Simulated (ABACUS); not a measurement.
## Band-structure run, with input and output: Li

Li (1 atom in the cell), computed with Kohn-Sham DFT of a periodic cell, BLYP, PseudoDojo NC SR 0.5 PBE stringent, no spin polarisation (ABACUS 3.10.1).

The structure derives from an entry of the Crystallography Open Database. It belongs to a series of runs on one base structure; here: bands on the converged density.

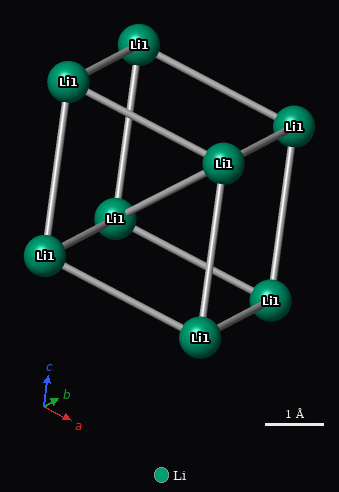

*The structure as given in the input (ball-and-stick view of the cell of the calculation, seen slightly off an axis; atoms are numbered from 1 in the order of the input).*

Results in brief:

```json
{"quantity": "outcome", "value": "converged"}
{"quantity": "space group (tolerance 0.01 Å)", "value": "Im-3m (229)"}
{"quantity": "electrons treated", "value": "3"}
{"quantity": "Fermi energy of the self-consistent step", "value": "1.136 eV"}
{"quantity": "hardware", "value": "4 threads of Intel Xeon (Sapphire Rapids), 16 GiB of memory available, shared host"}
{"quantity": "wall time", "value": "3 s (CPU time 12 s)"}
{"quantity": "peak memory", "value": "0.36 GiB"}
```

Input file:
```
INPUT_PARAMETERS
suffix              Li
calculation         nscf
basis_type          pw
pseudo_dir          ./
symmetry            -1
dft_functional      GGA_X_B88+GGA_C_LYP
ecutwfc             97.0
pseudo_rcut         10
nspin               1
nbands              12
ks_solver           dav
smearing_method     fd
smearing_sigma      0.00367493
scf_thr             1e-08
scf_nmax            100
mixing_type         broyden
mixing_beta         0.7
init_chg            file
pw_diag_thr         1e-07
out_band            1
kpar                4
```

File STRU:
```
ATOMIC_SPECIES
Li 6.9400 Li.upf

LATTICE_CONSTANT
1.8897261246

LATTICE_VECTORS
1.7546500000 1.7546500000 1.7546500000
-1.7546500000 1.7546500000 1.7546500000
-1.7546500000 -1.7546500000 1.7546500000

ATOMIC_POSITIONS
Direct

Li
0.0
1
0.0000000000 0.0000000000 0.0000000000 1 1 1
```

File KPT:
```
K_POINTS
8
Line
0.00000000 0.00000000 0.00000000 10 // G
-0.50000000 -0.50000000 -0.50000000 10 // H
0.00000000 0.00000000 -0.50000000 10 // N
0.00000000 0.00000000 0.00000000 10 // G
-0.25000000 0.25000000 -0.25000000 10 // P
-0.50000000 -0.50000000 -0.50000000 1 // H
-0.25000000 0.25000000 -0.25000000 10 // P
0.00000000 0.00000000 -0.50000000 1 // N
```

Launched with:
```bash
OMP_NUM_THREADS=1 mpirun -np 4 abacus > log
```

What the program printed:
```
ABACUS v3.10.1

               Atomic-orbital Based Ab-initio Computation at UStc

 ------------------------------------------------------------------------------------

 READING GENERAL INFORMATION
                           global_out_dir = OUT.Li/
                           global_in_card = INPUT
                               pseudo_dir = ./
                              orbital_dir =
                                    DSIZE = 4
                                    GSIZE = 1

 READING UNITCELL INFORMATION
                                    ntype = 1
                  lattice constant (Bohr) = 1.88973
              lattice constant (Angstrom) = 1

 READING ATOM TYPE 1
                               atom label = Li
                      L=0, number of zeta = 1
                      L=1, number of zeta = 1
                      L=2, number of zeta = 1
             number of atom for this type = 1

                        TOTAL ATOM NUMBER = 1
DIRECT COORDINATES
    atom                   x                   y                   z     mag                  vx                  vy                  vz
taud_Li1            0.0000000000        0.0000000000        0.0000000000  0.0000        0.0000000000        0.0000000000        0.0000000000

                          Volume (Bohr^3) = 145.824
                             Volume (A^3) = 21.6088

 Lattice vectors: (Cartesian coordinate: in unit of a_0)
             +1.75465            +1.75465            +1.75465
             -1.75465            +1.75465            +1.75465
             -1.75465            -1.75465            +1.75465
 Reciprocal vectors: (Cartesian coordinate: in unit of 2 pi/a_0)
            +0.284957                  -0           +0.284957
            -0.284957           +0.284957                  -0
                   +0           -0.284957           +0.284957
 The esolver type has been set to : ksdft_pw

                PAO radial cut off (Bohr) = 10

 Read in pseudopotential file is Li.upf
                     pseudopotential type = NC
          exchange-correlation functional = PBE
                 nonlocal core correction = 0
                        valence electrons = 3
                                     lmax = 1
                           number of zeta = 2
                     number of projectors = 4
                           L of projector = 0
                           L of projector = 0
                           L of projector = 1
                           L of projector = 1
 XC functional updated to : GGA_X_B88+GGA_C_LYP
          exchange-correlation functional = GGA_X_B88+GGA_C_LYP
     initial pseudo atomic orbital number = 2

 SETUP THE ELECTRONS NUMBER
            electron number of element Li = 3
      total electron number of element Li = 3
            AUTOSET number of electrons:  = 3
                           occupied bands = 2
                                   NBANDS = 12
                                   NLOCAL = 9

%%%%%%%%%%%%%%%%%%%%%%%%%%%%%%%%%%%%%%%%%%%%%%%%%%%%%%%%%%%%%%%%%%%%%%%%%%%%%%%%%%%%%%%%%%%%%%%%%%%%%%%%%%
 Warning: the number of valence electrons in pseudopotential > 1 for Li: [He] 2s1
 Pseudopotentials with additional electrons can yield (more) accurate outcomes, but may be less efficient.
 If you're confident that your chosen pseudopotential is appropriate, you can safely ignore this warning.
%%%%%%%%%%%%%%%%%%%%%%%%%%%%%%%%%%%%%%%%%%%%%%%%%%%%%%%%%%%%%%%%%%%%%%%%%%%%%%%%%%%%%%%%%%%%%%%%%%%%%%%%%%

 SETUP THE PLANE WAVE BASIS
 energy cutoff for charge/potential (unit:Ry) = 388
            fft grid for charge/potential = [ 40, 40, 40 ]
                        fft grid division = [ 1, 1, 1 ]
        big fft grid for charge/potential = [ 40, 40, 40 ]
                                     nbxx = 64000
                                     nrxx = 64000

 SETUP PLANE WAVES FOR CHARGE/POTENTIAL
                    number of plane waves = 18781
                         number of sticks = 957

 PARALLEL PW FOR CHARGE/POTENTIAL
     PROC   COLUMNS(POT)             PW
        1            957          18781
 --------------- sum -------------------
        1            957          18781
                            number of |g| = 201
                                  max |g| = 35.0786
                                  min |g| = 0

----------- Double Check Mixing Parameters Begin ------------
mixing_type: broyden
mixing_beta: 0.7
mixing_gg0: 1
mixing_gg0_min: 0.1
mixing_ndim: 8
----------- Double Check Mixing Parameters End ------------

 SETUP K-POINTS
                                    nspin = 1
                                   nkstot = 62
K-POINTS DIRECT COORDINATES
 KPOINTS    DIRECT_X    DIRECT_Y    DIRECT_Z  WEIGHT
       1  0.00000000  0.00000000  0.00000000  1.0000
       2 -0.05000000 -0.05000000 -0.05000000  1.0000
       3 -0.10000000 -0.10000000 -0.10000000  1.0000
       4 -0.15000000 -0.15000000 -0.15000000  1.0000
       5 -0.20000000 -0.20000000 -0.20000000  1.0000
       6 -0.25000000 -0.25000000 -0.25000000  1.0000
       7 -0.30000000 -0.30000000 -0.30000000  1.0000
       8 -0.35000000 -0.35000000 -0.35000000  1.0000
       9 -0.40000000 -0.40000000 -0.40000000  1.0000
      10 -0.45000000 -0.45000000 -0.45000000  1.0000
      11 -0.50000000 -0.50000000 -0.50000000  1.0000
      12 -0.45000000 -0.45000000 -0.50000000  1.0000
      13 -0.40000000 -0.40000000 -0.50000000  1.0000
      14 -0.35000000 -0.35000000 -0.50000000  1.0000
      15 -0.30000000 -0.30000000 -0.50000000  1.0000
      16 -0.25000000 -0.25000000 -0.50000000  1.0000
      17 -0.20000000 -0.20000000 -0.50000000  1.0000
      18 -0.15000000 -0.15000000 -0.50000000  1.0000
      19 -0.10000000 -0.10000000 -0.50000000  1.0000
      20 -0.05000000 -0.05000000 -0.50000000  1.0000
      21  0.00000000  0.00000000 -0.50000000  1.0000
      22  0.00000000  0.00000000 -0.45000000  1.0000
      23  0.00000000  0.00000000 -0.40000000  1.0000
      24  0.00000000  0.00000000 -0.35000000  1.0000
      25  0.00000000  0.00000000 -0.30000000  1.0000
      26  0.00000000  0.00000000 -0.25000000  1.0000
      27  0.00000000  0.00000000 -0.20000000  1.0000
      28  0.00000000  0.00000000 -0.15000000  1.0000
      29  0.00000000  0.00000000 -0.10000000  1.0000
      30  0.00000000  0.00000000 -0.05000000  1.0000
[... 32 further k points ...]

           k-point number in this process = 16
       minimum distributed K point number = 15

[... K-POINTS CARTESIAN COORDINATES: 16 rows ...]

[... K-POINTS DIRECT COORDINATES: 16 rows ...]

 SETUP PLANE WAVES FOR WAVE FUNCTIONS
     energy cutoff for wavefunc (unit:Ry) = 97
              fft grid for wave functions = [ 40, 40, 40 ]
                    number of plane waves = 3055
                         number of sticks = 283

 PARALLEL PW FOR WAVE FUNCTIONS
     PROC   COLUMNS(POT)             PW
        1            283           3055
 --------------- sum -------------------
        1            283           3055

 SETUP NONLOCAL PSEUDOPOTENTIALS IN PLANE WAVE BASIS
 Li non-local projectors:
 projector 1 L=0
 projector 2 L=0
 projector 3 L=1
 projector 4 L=1
      TOTAL NUMBER OF NONLOCAL PROJECTORS = 8

 Init Non-Local PseudoPotential table :
 Init Non-Local-Pseudopotential done.

                                     npwx = 2390

 Make real space PAO into reciprocal space.
       max mesh points in Pseudopotential = 1001
     dq(describe PAO in reciprocal space) = 0.01
                                    max q = 1186

 number of pseudo atomic orbitals for Li is 2
WARNING: norm of atomic wavefunction # 2 of atomic type Li is 0.997717, renormalized

 -------------------------------------------
 NONSELF-CONSISTENT
 -------------------------------------------
                                 init_chg = file
 try to read charge from file
 Read in the charge density: OUT.Li//Li-CHARGE-DENSITY.restart

 PW ALGORITHM --------------- ION=   1  ELEC=   1--------------------------------
 k(1/62) Iter steps (avg)=13 threshold=1e-07
 k(2/62) Iter steps (avg)=13 threshold=1e-07
 k(3/62) Iter steps (avg)=13 threshold=1e-07
 k(4/62) Iter steps (avg)=14 threshold=1e-07
 k(5/62) Iter steps (avg)=14 threshold=1e-07
 k(6/62) Iter steps (avg)=18 threshold=1e-07
 k(7/62) Iter steps (avg)=14 threshold=1e-07
 k(8/62) Iter steps (avg)=17 threshold=1e-07
 k(9/62) Iter steps (avg)=15 threshold=1e-07
 k(10/62) Iter steps (avg)=14 threshold=1e-07
 k(11/62) Iter steps (avg)=14 threshold=1e-07
 k(12/62) Iter steps (avg)=16 threshold=1e-07
 k(13/62) Iter steps (avg)=13 threshold=1e-07
 k(14/62) Iter steps (avg)=13 threshold=1e-07
 k(15/62) Iter steps (avg)=15 threshold=1e-07
 k(16/62) Iter steps (avg)=17 threshold=1e-07
[... levels at 16 k points of this process ...]

 Density error is 0.00000000000
                          Error Threshold = 1.00000000000e-07
----------------------------------------------------------
     Energy           Rydberg                 eV
----------------------------------------------------------
 E_KohnSham     -14.6273788749       -199.0156995030
 E_KS(sigma->0) -14.6273098277       -199.0147600675
 E_Harris       -14.6273788749       -199.0156995030
 E_band         -6.7955268959        -92.4578866968
 E_one_elec     -10.1194284986       -137.6818880840
 E_Hartree      3.8732985643         52.6989305302
 E_xc           -3.4421786774        -46.8332435470
 E_Ewald        -4.9389321688        -67.1976195312
 E_entropy(-TS) -0.0001380944        -0.0018788710
 E_descf        0.0000000000         0.0000000000
 E_exx          0.0000000000         0.0000000000
 E_Fermi        0.1314129255         1.7879645782
----------------------------------------------------------

 charge density convergence is achieved
 final etot is -199.01569950 eV
 EFERMI = 1.7879645782 eV

 STATE ENERGY(eV) AND OCCUPATIONS    NSPIN == 1
 1/16 kpoint (Cartesian) = 0.0000 0.0000 0.0000 (2347 pws)
       1       -46.0210      0.0322581
       2       -2.29864      0.0322581
       3        14.7882        0.00000
       4        14.7882        0.00000
       5        14.7882        0.00000
       6        19.8170        0.00000
       7        19.8170        0.00000
       8        19.8170        0.00000
       9        20.7558        0.00000
      10        20.7558        0.00000
      11        21.0746        0.00000
      12        21.0746        0.00000

 2/16 kpoint (Cartesian) = 0.0000 0.0000 -0.028496 (2339 pws)
       1       -46.0203      0.0322581
       2       -2.20675      0.0322581
       3        14.3411        0.00000
       4        14.3411        0.00000
       5        14.5906        0.00000
       6        18.5923        0.00000
       7        19.1582        0.00000
       8        19.1582        0.00000
       9        19.9389        0.00000
      10        21.1950        0.00000
      11        22.5390        0.00000
      12        22.5390        0.00000

 3/16 kpoint (Cartesian) = 0.0000 0.0000 -0.056991 (2367 pws)
       1       -46.0183      0.0322581
       2       -1.93022      0.0322581
       3        13.2022        0.00000
       4        13.2022        0.00000
       5        14.1471        0.00000
       6        16.5208        0.00000
       7        18.9311        0.00000
       8        18.9311        0.00000
       9        20.3043        0.00000
      10        22.3418        0.00000
      11        24.9791        0.00000
      12        24.9791        0.00000

 4/16 kpoint (Cartesian) = 0.0000 0.0000 -0.085487 (2339 pws)
       1       -46.0152      0.0322581
       2       -1.46659      0.0322581
       3        11.8111        0.00000
       4        11.8111        0.00000
       5        13.6824        0.00000
       6        14.6914        0.00000
       7        19.2717        0.00000
       8        19.2717        0.00000
       9        20.9133        0.00000
      10        23.8734        0.00000
      11        27.1329        0.00000
      12        27.8156        0.00000

 5/16 kpoint (Cartesian) = 0.0000 0.0000 -0.11398 (2342 pws)
       1       -46.0115      0.0322581
       2      -0.812144      0.0322581
       3        10.4525    1.77559e-77
       4        10.4525    1.77559e-77
       5        13.1055        0.00000
       6        13.3135        0.00000
       7        19.9870        0.00000
       8        19.9870        0.00000
       9        21.7658        0.00000
      10        23.9819        0.00000
      11        25.9723        0.00000
      12        30.9478        0.00000

 6/16 kpoint (Cartesian) = 0.0000 0.0000 -0.14248 (2350 pws)
       1       -46.0076      0.0322581
       2      0.0374592      0.0322581
       3        9.24181    5.82576e-67
       4        9.24181    5.82576e-67
       5        11.7634    7.29864e-89
       6        13.0694        0.00000
       7        20.9932        0.00000
       8        20.9932        0.00000
       9        21.1125        0.00000
      10        22.8616        0.00000
      11        27.4559        0.00000
      12        33.7711        0.00000

[... levels at 10 further k points ...]

 --------------------------------------------
 !FINAL_ETOT_IS -199.0156995029651 eV
 --------------------------------------------

 Output bands in file: OUT.Li/BANDS_1.dat
```

Standard output:
```
ABACUS v3.10.1

               Atomic-orbital Based Ab-initio Computation at UStc

 dft_functional readin is: GGA_X_B88+GGA_C_LYP
 dft_functional in pseudopot file is: PBE
 Please make sure this is what you need

%%%%%%%%%%%%%%%%%%%%%%%%%%%%%%%%%%%%%%%%%%%%%%%%%%%%%%%%%%%%%%%%%%%%%%%%%%%%%%%%%%%%%%%%%%%%%%%%%%%%%%%%%
 Warning: the number of valence electrons in pseudopotential > 1 for Li: [He] 2s1
 Pseudopotentials with additional electrons can yield (more) accurate outcomes, but may be less efficient.
 If you're confident that your chosen pseudopotential is appropriate, you can safely ignore this warning.
%%%%%%%%%%%%%%%%%%%%%%%%%%%%%%%%%%%%%%%%%%%%%%%%%%%%%%%%%%%%%%%%%%%%%%%%%%%%%%%%%%%%%%%%%%%%%%%%%%%%%%%%%

 UNIFORM GRID DIM        : 40 * 40 * 40
 UNIFORM GRID DIM(BIG)   : 40 * 40 * 40
func,idGGA_X_B88 106
func,idGGA_C_LYP 131
 ---------------------------------------------------------
 ---------------------------------------------------------
 SPIN    KPOINTS         PROCESSORS  THREADS
 1       62              4           4
 ---------------------------------------------------------
 Use plane wave basis
 ---------------------------------------------------------
 ELEMENT NATOM       XC
 Li      1
 ---------------------------------------------------------
 Initial plane wave basis and FFT box
 ---------------------------------------------------------
 -------------------------------------------
 NONSELF-CONSISTENT :
 -------------------------------------------
 START CHARGE      : file
 ITER       ETOT/eV          EDIFF/eV         DRHO     TIME/s
 DA1     -1.99015700e+02   0.00000000e+00   0.0000e+00   2.69
```
